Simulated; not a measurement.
## Single-point calculation, with input and output: ZrS

ZrS (Fm-3m, 54 atoms in the cell), computed with DFT PBE, scalar-relativistic, plane waves, PAW, no spin polarisation.

The structure derives from an entry of the Crystallography Open Database.

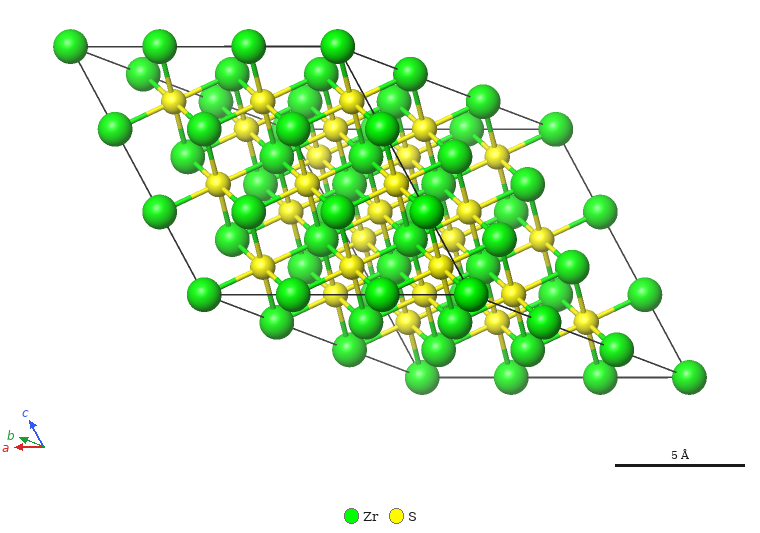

**Figure 1.** The input geometry (ball-and-stick view of the cell of the calculation, seen at an oblique angle). An atom can appear more than once, as a periodic image. Near neighbours in the periodic cell (some may lie outside the picture): Zr has 6 S at 2.62 to 2.63 Å; S has 6 Zr at 2.62 to 2.63 Å.

**Input**
```yaml
crystal:
  lattice:
    - [0.0, 7.875, 7.875]
    - [7.875, 0.0, 7.875]
    - [7.875, 7.875, 0.0]
  atoms:
    - { symbol: Zr, position: [0.0, 0.0, 0.0] }
    - { symbol: Zr, position: [0.0, 0.0, 0.333333] }
    - { symbol: Zr, position: [0.0, 0.0, 0.666667] }
    - { symbol: Zr, position: [0.0, 0.333333, 0.0] }
    - { symbol: Zr, position: [0.0, 0.333333, 0.333333] }
    - { symbol: Zr, position: [0.0, 0.333333, 0.666667] }
    - { symbol: Zr, position: [0.0, 0.666667, 0.0] }
    - { symbol: Zr, position: [0.0, 0.666667, 0.333333] }
    - { symbol: Zr, position: [0.0, 0.666667, 0.666667] }
    - { symbol: Zr, position: [0.333333, 0.0, 0.0] }
    - { symbol: Zr, position: [0.333333, 0.0, 0.333333] }
    - { symbol: Zr, position: [0.333333, 0.0, 0.666667] }
    - { symbol: Zr, position: [0.333333, 0.333333, 0.0] }
    - { symbol: Zr, position: [0.333333, 0.333333, 0.333333] }
    - { symbol: Zr, position: [0.333333, 0.333333, 0.666667] }
    - { symbol: Zr, position: [0.333333, 0.666667, 0.0] }
    - { symbol: Zr, position: [0.333333, 0.666667, 0.333333] }
    - { symbol: Zr, position: [0.333333, 0.666667, 0.666667] }
    - { symbol: Zr, position: [0.666667, 0.0, 0.0] }
    - { symbol: Zr, position: [0.666667, 0.0, 0.333333] }
    - { symbol: Zr, position: [0.666667, 0.0, 0.666667] }
    - { symbol: Zr, position: [0.666667, 0.333333, 0.0] }
    - { symbol: Zr, position: [0.666667, 0.333333, 0.333333] }
    - { symbol: Zr, position: [0.666667, 0.333333, 0.666667] }
    - { symbol: Zr, position: [0.666667, 0.666667, 0.0] }
    - { symbol: Zr, position: [0.666667, 0.666667, 0.333333] }
    - { symbol: Zr, position: [0.666667, 0.666667, 0.666667] }
    - { symbol: S, position: [0.166667, 0.166667, 0.166667] }
    - { symbol: S, position: [0.166667, 0.166667, 0.5] }
    - { symbol: S, position: [0.166667, 0.166667, 0.833333] }
    - { symbol: S, position: [0.166667, 0.5, 0.166667] }
    - { symbol: S, position: [0.166667, 0.5, 0.5] }
    - { symbol: S, position: [0.166667, 0.5, 0.833333] }
    - { symbol: S, position: [0.166667, 0.833333, 0.166667] }
    - { symbol: S, position: [0.166667, 0.833333, 0.5] }
    - { symbol: S, position: [0.166667, 0.833333, 0.833333] }
    - { symbol: S, position: [0.5, 0.166667, 0.166667] }
    - { symbol: S, position: [0.5, 0.166667, 0.5] }
    - { symbol: S, position: [0.5, 0.166667, 0.833333] }
    - { symbol: S, position: [0.5, 0.5, 0.166667] }
    - { symbol: S, position: [0.5, 0.5, 0.5] }
    - { symbol: S, position: [0.5, 0.5, 0.833333] }
    - { symbol: S, position: [0.5, 0.833333, 0.166667] }
    - { symbol: S, position: [0.5, 0.833333, 0.5] }
    - { symbol: S, position: [0.5, 0.833333, 0.833333] }
    - { symbol: S, position: [0.833333, 0.166667, 0.166667] }
    - { symbol: S, position: [0.833333, 0.166667, 0.5] }
    - { symbol: S, position: [0.833333, 0.166667, 0.833333] }
    - { symbol: S, position: [0.833333, 0.5, 0.166667] }
    - { symbol: S, position: [0.833333, 0.5, 0.5] }
    - { symbol: S, position: [0.833333, 0.5, 0.833333] }
    - { symbol: S, position: [0.833333, 0.833333, 0.166667] }
    - { symbol: S, position: [0.833333, 0.833333, 0.5] }
    - { symbol: S, position: [0.833333, 0.833333, 0.833333] }
basis:
  ecutwfc: 420
  fft_grid_basis: typed
kpoints:
  mp_grid: { grid: [1, 1, 1] }
hamiltonian:
  xc: pbe
  pseudopotentials: { kind: paw }
scf:
  occupations: { method: gaussian, width: 0.05 }
output:
  forces: true
  stress: false
  eigenvalues: true
  bader: false
  write_density: true
  volumetric_format: npy
```

Hardware: 8 threads of Arm Neoverse V2, 24 GiB of memory available, shared host.

Run as:
```bash
dft run input.yaml --threads 8 --pin off --max-ram 16384MiB --backend cpu --events-out ev --progress --plain --runs-dir out
```

**Log**
```
Warning: the atoms were moved onto the symmetric positions of the space group found under crystal.symmetry.tolerance 1.0e-5 (fractional; no operation is sought that the atoms, as they stand in a round, miss by more than twice it, and no atom is moved by as much as it), and the run uses the moved positions. Before a round's move an operation carried an atom to 1.82e-5 Å from where it should land, the largest such distance. Atom 13 (counting from 0) moved farthest, by 9.09e-6 Å; the longest move in fractions of the cell, of whichever atom, is 0.05 of the tolerance, in 1 round. To run the atoms as typed, lower crystal.symmetry.tolerance until the operations that they miss are no longer found, or set crystal.symmetry.detect: false (a key that needs symmetry detection or time reversal refuses this as the deck is read). The positions used, in the order of the run's atom list: position: [0.0, 0.0, 0.0]; position: [0.0, 0.0, 0.3333333333333333]; position: [0.0, 0.0, 0.6666666666666666]; position: [0.0, 0.3333333333333333, 0.0]; position: [0.0, 0.3333333333333333, 0.3333333333333333]; position: [0.0, 0.3333333333333333, 0.6666666666666666]; position: [0.0, 0.6666666666666666, 0.0]; position: [0.0, 0.6666666666666666, 0.3333333333333333]; position: [0.0, 0.6666666666666666, 0.6666666666666666]; position: [0.3333333333333333, 0.0, 0.0]; position: [0.3333333333333333, 0.0, 0.3333333333333333]; position: [0.3333333333333333, 0.0, 0.6666666666666666]; position: [0.3333333333333333, 0.3333333333333333, 0.0]; position: [0.3333333333333333, 0.3333333333333333, 0.3333333333333333]; position: [0.3333333333333333, 0.3333333333333333, 0.6666666666666666]; position: [0.3333333333333333, 0.6666666666666666, 0.0]; position: [0.3333333333333333, 0.6666666666666666, 0.3333333333333333]; position: [0.3333333333333333, 0.6666666666666666, 0.6666666666666666]; position: [0.6666666666666666, 0.0, 0.0]; position: [0.6666666666666666, 0.0, 0.3333333333333333]; position: [0.6666666666666666, 0.0, 0.6666666666666666]; position: [0.6666666666666666, 0.3333333333333333, 0.0]; position: [0.6666666666666666, 0.3333333333333333, 0.3333333333333333]; position: [0.6666666666666666, 0.3333333333333333, 0.6666666666666666]; position: [0.6666666666666666, 0.6666666666666666, 0.0]; position: [0.6666666666666666, 0.6666666666666666, 0.3333333333333333]; position: [0.6666666666666666, 0.6666666666666666, 0.6666666666666666]; position: [0.16666666666666666, 0.16666666666666666, 0.16666666666666666]; position: [0.16666666666666666, 0.16666666666666666, 0.5]; position: [0.16666666666666666, 0.16666666666666666, 0.8333333333333333]; position: [0.16666666666666666, 0.5, 0.16666666666666666]; position: [0.16666666666666666, 0.5, 0.5]; position: [0.16666666666666666, 0.5, 0.8333333333333333]; position: [0.16666666666666666, 0.8333333333333333, 0.16666666666666666]; position: [0.16666666666666666, 0.8333333333333333, 0.5]; position: [0.16666666666666666, 0.8333333333333333, 0.8333333333333333]; position: [0.5, 0.16666666666666666, 0.16666666666666666]; position: [0.5, 0.16666666666666666, 0.5]; position: [0.5, 0.16666666666666666, 0.8333333333333333]; position: [0.5, 0.5, 0.16666666666666666]; position: [0.5, 0.5, 0.5]; position: [0.5, 0.5, 0.8333333333333333]; position: [0.5, 0.8333333333333333, 0.16666666666666666]; position: [0.5, 0.8333333333333333, 0.5]; position: [0.5, 0.8333333333333333, 0.8333333333333333]; position: [0.8333333333333333, 0.16666666666666666, 0.16666666666666666]; position: [0.8333333333333333, 0.16666666666666666, 0.5]; position: [0.8333333333333333, 0.16666666666666666, 0.8333333333333333]; position: [0.8333333333333333, 0.5, 0.16666666666666666]; position: [0.8333333333333333, 0.5, 0.5]; position: [0.8333333333333333, 0.5, 0.8333333333333333]; position: [0.8333333333333333, 0.8333333333333333, 0.16666666666666666]; position: [0.8333333333333333, 0.8333333333333333, 0.5]; position: [0.8333333333333333, 0.8333333333333333, 0.8333333333333333];
Engine: dft, aarch64-unknown-linux-gnu
Pseudopotentials: kind: paw
Pseudopotential: Zr, paw, valence charge 12, recommended cutoff 420 eV (normal), Zr.paw
Pseudopotential: S, paw, valence charge 6, recommended cutoff 420 eV (normal), S.paw
Functional definition: PBE
  parameter kappa = 0.804
  parameter beta = 0.06672455060314922
  exchange = pbe_x(kappa = kappa, mu = beta*pi^2/3)
  correlation = pbe_c(beta = beta)
Crystal: 54 atoms, lattice volume = 976.746 Å³
Basis set: ecut = 420 eV, 19195 PW (Γ), exchange–correlation on 150×150×150 points (8 copies of the dense FFT grid, shifted against one another)
Bands: 297, of which v1, the nominal top of the filled ones, is band 243 counted from 1 (242 counted from 0)
Symmetry: 1296 space group operations
Space group: Fm-3m (ITA 225), of the structure as read, at distance tolerance 9.9e-5 Å
k-points: 1
Non-local potential: Zr, projectors of the file, l = 0: 3, l = 1: 2, l = 2: 2, l = 3: 2
Non-local potential: S, projectors of the file, l = 0: 2, l = 1: 2, l = 2: 2
PAW form: soft (Blöchl's): semilocal exchange-correlation on the pseudo side does not see the compensation charge
PAW one-centre angular grid: Zr, 590 points (default); XC on 64 Gauss nodes
PAW one-centre angular grid: S, 110 points (default); XC on 64 Gauss nodes
Initial density: superposition of atomic densities (neutral atoms: chi_scale 0, normalization atom), corrected by the library's trained network
Initial wavefunctions: pseudopotential atomic-orbital guess
Functional: x = pbe(κ = 0.804, μ = 0.2195149727645171), c = pbe(β = 0.06672455060314922)
SCF iter   1: F=—  HF=-137389.181943 eV  |F-HF|=—  |Δ(HF+E_count)|=         —  Δρ=4.36e-3  dr2=3.18e-1  ethr=1.77e-3  ⟨swp⟩=7.0  Hψ=1117  notcnv=0
preconditioner: auto → Kerker (q_TF=auto, 2.429 Å⁻¹)  [metal: Δε(μ)=0.001 eV  Ē_g=7.657 eV  σ=0.050 eV  W_gap=0.01  n_scr=258 (ndim 8)  ℏωp=19.5 eV  f_vac=0.000  D(μ)=181.78/eV (n_scr^D=3214)]
SCF iter   2: F=—  HF=-137389.075041 eV  |F-HF|=—  |Δ(HF+E_count)|=   1.07e-1  Δρ=2.41e-3  dr2=8.63e-2  ethr=6.55e-5  ⟨swp⟩=2.0  Hψ=414  notcnv=0
preconditioner: auto → Resta (q_TF=auto, 2.429 Å⁻¹)  ε∞=7.3  [insulator: Δε(μ)=0.540 eV  Ē_g=7.766 eV  σ=0.050 eV  W_gap=0.50  n_scr=258 (ndim 8)  ℏωp=19.5 eV  f_vac=0.000  D(μ)=184.92/eV (n_scr^D=3286)  ε∞_Penn≈7.3]
SCF iter   3: F=—  HF=-137389.061472 eV  |F-HF|=—  |Δ(HF+E_count)|=   1.36e-2  Δρ=4.90e-4  dr2=2.07e-3  ethr=1.77e-5  ⟨swp⟩=3.0  Hψ=516  notcnv=0
SCF iter   4: F=—  HF=-137389.062062 eV  |F-HF|=—  |Δ(HF+E_count)|=   5.90e-4  Δρ=7.17e-5  dr2=3.66e-5  ethr=4.26e-7  ⟨swp⟩=3.0  Hψ=412  notcnv=0
SCF iter   5: F=—  HF=-137389.064941 eV  |F-HF|=—  |Δ(HF+E_count)|=   2.88e-3  Δρ=1.44e-5  dr2=1.60e-6  ethr=7.52e-9  ⟨swp⟩=2.0  Hψ=516  notcnv=0
SCF iter   6: F=-137389.064941 eV  HF=-137389.064941 eV  |F-HF|=5.76e-9  |Δ(HF+E_count)|=   4.56e-7  Δρ=1.89e-6  dr2=2.78e-8  ethr=2.06e-11  ⟨swp⟩=10.0  Hψ=1218  notcnv=0
SCF 1 converged in 6 iterations: F = -137389.064941 eV  dr2 = 2.78e-8
  greatest PAW one-centre occupation: 0.996 electrons in one spin orbital (limit 2), on the Zr atom at site 26 (counted from 0), in its partial waves of l = 0
```

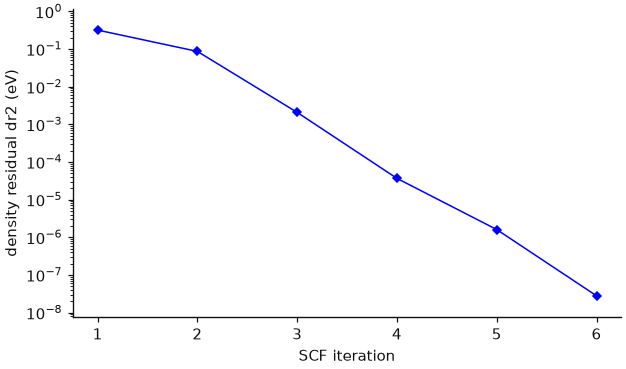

**Figure 2.** Convergence of the self-consistent field: density residual dr2 against the SCF iteration. The residual falls at every step.

```
SCF converged after 6 iterations
Free energy (F): -137389.064941 eV
Harris-Foulkes:  -137389.064941 eV  (|F-HF|=5.76e-9)
Internal energy: -137388.822195 eV  (E = F + TS)
E sigma→0 (E₀):  -137388.943568 eV
Entropy (-TS):   -0.242746 eV (-4.495 meV/atom)
Fermi energy:    14.652908 eV
--- Per-component energies (eV) ---
  E_band       = -1972.273964
  E_kinetic    = 11997.402009
  E_local      = -18846.638975  (includes V_loc(G=0)·N_el)
  E_nonlocal   = 2906.160114
  E_hartree    = 5934.350334
  E_xc         = -7044.576107
  E_vxc        = -7597.680080  (∫ρ·V_xc dr)
  E_paw        = -95967.074691  (= ΣΔE_a)
  E_vpaw       = -2300.196994  (= ΣTr[D̂ρ^β])
  E_aug_tail   = 0.000711  (compensation charges beyond the density's cutoff)
  E_ewald      = -36368.445590
  E_smearing   = -0.242746  (= −TS)
  E_closure    = -0.000000  (closes the sum)
  Σ components = -137389.064941   (vs F -137389.064941, Δ=0.00e0)
--- Forces (eV/Å), atoms counted from 1 ---
  atom   1  Zr     0.00000000    -0.00000000    -0.00000000
  atom   2  Zr     0.00000000     0.00000000     0.00000000
  atom   3  Zr    -0.00000000     0.00000000     0.00000000
  atom   4  Zr     0.00000000    -0.00000000     0.00000000
  atom   5  Zr    -0.00000000     0.00000000     0.00000000
  atom   6  Zr     0.00000000    -0.00000000     0.00000000
  atom   7  Zr    -0.00000000     0.00000000    -0.00000000
  atom   8  Zr     0.00000000    -0.00000000    -0.00000000
  atom   9  Zr     0.00000000     0.00000000    -0.00000000
  atom  10  Zr     0.00000000    -0.00000000     0.00000000
  atom  11  Zr    -0.00000000    -0.00000000     0.00000000
  atom  12  Zr     0.00000000    -0.00000000     0.00000000
  atom  13  Zr     0.00000000     0.00000000     0.00000000
  atom  14  Zr    -0.00000000    -0.00000000     0.00000000
  atom  15  Zr    -0.00000000    -0.00000000    -0.00000000
  atom  16  Zr    -0.00000000    -0.00000000    -0.00000000
  atom  17  Zr    -0.00000000    -0.00000000    -0.00000000
  atom  18  Zr    -0.00000000    -0.00000000     0.00000000
  atom  19  Zr    -0.00000000    -0.00000000     0.00000000
  atom  20  Zr    -0.00000000    -0.00000000    -0.00000000
  atom  21  Zr    -0.00000000     0.00000000     0.00000000
  atom  22  Zr     0.00000000    -0.00000000     0.00000000
  atom  23  Zr     0.00000000    -0.00000000    -0.00000000
  atom  24  Zr    -0.00000000    -0.00000000     0.00000000
  atom  25  Zr    -0.00000000    -0.00000000     0.00000000
  atom  26  Zr    -0.00000000    -0.00000000     0.00000000
  atom  27  Zr    -0.00000000    -0.00000000     0.00000000
  atom  28  S     -0.00000000     0.00000000    -0.00000000
  atom  29  S     -0.00000000    -0.00000000     0.00000000
  atom  30  S     -0.00000000     0.00000000    -0.00000000
  atom  31  S     -0.00000000     0.00000000    -0.00000000
  atom  32  S     -0.00000000    -0.00000000     0.00000000
  atom  33  S     -0.00000000    -0.00000000    -0.00000000
  atom  34  S     -0.00000000    -0.00000000    -0.00000000
  atom  35  S     -0.00000000     0.00000000    -0.00000000
  atom  36  S     -0.00000000    -0.00000000    -0.00000000
  atom  37  S     -0.00000000     0.00000000     0.00000000
  atom  38  S     -0.00000000     0.00000000     0.00000000
  atom  39  S     -0.00000000    -0.00000000     0.00000000
  atom  40  S     -0.00000000     0.00000000    -0.00000000
  atom  41  S     -0.00000000    -0.00000000     0.00000000
  atom  42  S     -0.00000000     0.00000000     0.00000000
  atom  43  S     -0.00000000     0.00000000    -0.00000000
  atom  44  S      0.00000000    -0.00000000     0.00000000
  atom  45  S     -0.00000000     0.00000000    -0.00000000
  atom  46  S     -0.00000000     0.00000000     0.00000000
  atom  47  S     -0.00000000    -0.00000000     0.00000000
  atom  48  S     -0.00000000    -0.00000000     0.00000000
  atom  49  S     -0.00000000    -0.00000000     0.00000000
  atom  50  S     -0.00000000    -0.00000000     0.00000000
  atom  51  S     -0.00000000     0.00000000     0.00000000
  atom  52  S     -0.00000000    -0.00000000    -0.00000000
  atom  53  S     -0.00000000    -0.00000000     0.00000000
  atom  54  S     -0.00000000    -0.00000000     0.00000000
  max |Σ_I F_I| component: 1.15e-23 eV/Å
--- Band table (eV) ---
  k-point 0: bands = ["-35.4981", "-35.4789", "-35.4789", "-35.4789", "-35.4789", "-35.4789", "-35.4789", "-35.4789", "-35.4789", "-35.4728", ... 87 levels left out ..., "-13.4789", "-13.4789", "-13.4789", "-13.4789", "-13.4789", "-13.4789", "-13.4789", "-13.4789", "-13.4564", "-13.4564", "-13.4564", "-1.2229", "-0.3759", "-0.3759", "-0.3759", "-0.3759", "-0.3759", "-0.3759", "-0.1339", "-0.1339", "-0.1339", "-0.1339", "-0.1339", "-0.1339", "-0.1339", "-0.1339", "0.0178", "0.0178", "0.0178",
      "0.0178", "0.0178", "0.0178", "0.0178", "0.0178", "0.0178", "0.0178", "0.0178", "0.0178", "7.4887", "7.4887", "7.4887", "7.4887", "7.4887", "7.4887", "7.4887", "7.4887", "7.7541", "7.7541", "7.7541", "7.7541", "7.7541", "7.7541", "7.7541", "7.7541", "7.7541", "7.7541", "7.7541", "7.7541", "7.8642", "7.8642", "7.8642", "7.8642", "7.8642", "7.8642", "8.6110", "8.6110", "8.6110", "8.6110", "8.6110",
      "8.6110", "8.6110", "8.6110", "8.6110", "8.6110", "8.6110", "8.6110", "9.0229", "9.0229", "9.0229", "9.0229", "9.0229", "9.0229", "9.0229", "9.0229", "9.0229", "9.0229", "9.0229", "9.0229", "9.0307", "9.0307", "9.0307", "9.0307", "9.0307", "9.0307", "9.0307", "9.0307", "9.0307", "9.0307", "9.0307", "9.0307", "9.0307", "9.0307", "9.0307", "9.0307", "10.1525", "10.1525", "10.1525", "10.1525", "10.1525",
      "10.1525", "10.1525", "10.1525", "10.1525", "10.1525", "10.1525", "10.1525", "11.0911", "11.0911", "11.0911", "11.5677", "11.5677", "11.5677", "11.5677", "11.5677", "11.5677", "13.2325", "13.2325", "13.2325", "13.8907", "13.8907", "14.1123", "14.1123", "14.1123", "14.1123", "14.1123", "14.1123", "14.1123", "14.1123", "14.1123", "14.1123", "14.1123", "14.1123", "14.6540", "14.6540", "14.6540", "14.6540", "14.6540", "14.6540", "14.6540",
      "14.6540", "14.7285", "14.7285", "14.7285", "14.7285", "14.7285", "14.7285", "15.0216", "15.0216", "15.0216", "15.0216", "15.0216", "15.0216", "15.0216", "15.0216", "15.0216", "15.0216", "15.0216", "15.0216", "15.0216", "15.0216", "15.0216", "15.0216", "15.8977", "15.8977", "15.8977", "15.8977", "15.8977", "15.8977", "15.8977", "15.8977", "15.8977", "15.8977", "15.8977", "15.8977", "16.1948", "16.1948", "16.1948", "16.1948", "16.1948",
      "16.1948", "16.1948", "16.1948", "16.1948", "16.1948", "16.1948", "16.1948", "16.4684", "16.6080", "16.6080", "16.6080"]
```

**Key numbers**

- outcome: converged
- space group (tolerance 0.01 Å): Fm-3m (225)
- electrons treated: 486
- free energy: −137389.0649 eV
- Fermi energy: 14.653 eV
- gap on the k-point mesh: none (metallic)
- largest force (length of the vector): under 0.001 eV/Å
- wall time: 2.7 s (CPU time 18 s)
- peak memory: 1.2 GiB

**Remarks**

Warnings of the run: the structure was made exactly symmetric. The k-point mesh is coarse for a cell of this size, so the results may not be converged.
